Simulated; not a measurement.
# Charge states of In_S in InS

In on an S site (In_S) in InS (Pnnm), in a supercell of 64 atoms. The total energies were computed with PBEsol. Formation energies are given under S-rich conditions. Each straight piece belongs to one charge state, whose charge is the slope; dots mark the transition levels.

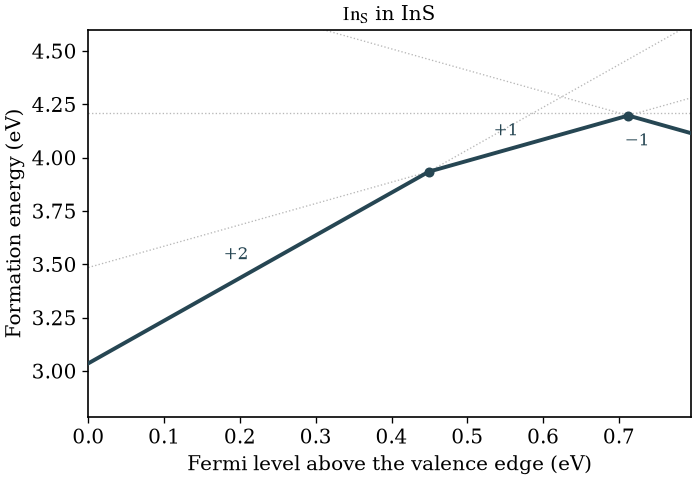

As the Fermi level rises through the gap, the lowest state goes +2 → +1 → −1. The transition levels are ε(+2/+1) = 0.45 eV and ε(+1/−1) = 0.71 eV above the valence edge. 0 is never the lowest state: the defect goes from +1 straight to −1, which is called negative-U behaviour. ε(+1/−1) lies so close to a band edge that a cell of 64 atoms can't tell it from a shallow level.

| charge state | formation energy at the valence edge (eV) | at the conduction edge (eV) |
| --- | --- | --- |
| +2 | 3.04 | 4.63 |
| +1 | 3.49 | 4.28 |
| 0 | 4.21 | 4.21 |
| −1 | 4.91 | 4.11 |

Charge states from +2 to −2 were run. In charge state −2 carriers would sit in a band of the host, so it is left out. The corrections for finite cell size reach 0.47 eV. The gap of 0.80 eV is that of PBEsol, which is as a rule too small; with a hybrid functional levels can move by several tenths of an eV too. Each limit is set by that element alone; where another compound of these elements is stable, the true range is narrower.

Wall times in the study that this comes from, which may hold more runs than are used here, all on 4 threads of Arm Neoverse V1, shared host:

| run | level | formula | atoms | charge | k-mesh | cutoff | runs | wall time |
| --- | --- | --- | --- | --- | --- | --- | --- | --- |
| relaxation of atoms | PBEsol, spin-polarised | In33S31 | 64 | -2 to +2 | 1×1×1 | 420 eV | 5 | 6.4 to 11 min each |
| relaxation of atoms | PBEsol | In33S31 | 64 | -1 to +1 | 1×1×1 | 420 eV | 2 | 4.2 to 4.4 min each |
| relaxation of atoms and bands | PBEsol | InS | 8 | 0 | 2×1×4 | 420 eV | 1 | 47 s |
| SCF and fields at the nuclei, from a saved state | PBEsol, spin-polarised | In33S31 | 64 | -2 to +2 | 2×2×2 | 420 eV | 5 | 5.9 to 6.5 min each |
| SCF, from a saved state | PBEsol, spin-polarised | In33S31 | 64 | 0 | 2×2×2 | 420 eV | 6 | 6.2 to 7.5 min each |
| SCF, from a saved state | PBEsol | In33S31 | 64 | -1 to +1 | 2×2×2 | 420 eV | 2 | 3 to 3.1 min each |
| SCF and bands | PBEsol | InS | 8 | 0 | 4×2×8 | 420 eV | 1 | 58 s |
| place-levels (post-processing) | PBEsol | In33S31 | 64 | 0 | – | – | 1 | 0.91 s |

Each time is that of one step. Some steps read the files of earlier runs, which need not all be listed here.
